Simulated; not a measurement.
# LaPb₃: density of states by element and shell

LaPb₃ in the cubic space group Pm3̄m, a = 4.893 Å. Calculated with the LDA+U functional (a plane-wave cutoff of 420 eV and 8 × 8 × 8 k-points); the density of states was taken on 10 × 10 × 10 k-points. An effective U acts on La f (6 eV). Zero is the Fermi level.

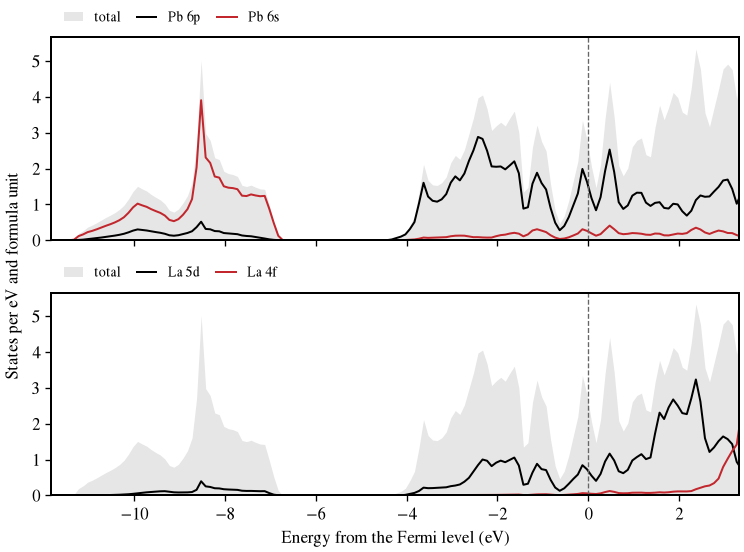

At the Fermi level the density of states is 2.6 states per eV and formula unit, a mix of Pb 6p (58 %) and La 5d (26 %). The tallest filled peak in the plot stands near −8.5 eV and is mostly Pb 6s (77 %) with Pb 6p (12 %).

Spin–orbit coupling is left out. It splits the 6p states of Pb by over 1 eV, so the real states there look different.

Cost of the run (SCF, states at listed k-points, bands and DOS, LDA+U, LaPb3, 4 atoms, k-mesh 8×8×8, cutoff 420 eV, dense mesh 10×10×10): 14 s of wall time on 4 threads of Intel Xeon Platinum 8259CL at 2.50GHz (Skylake/Cascade Lake), shared host.
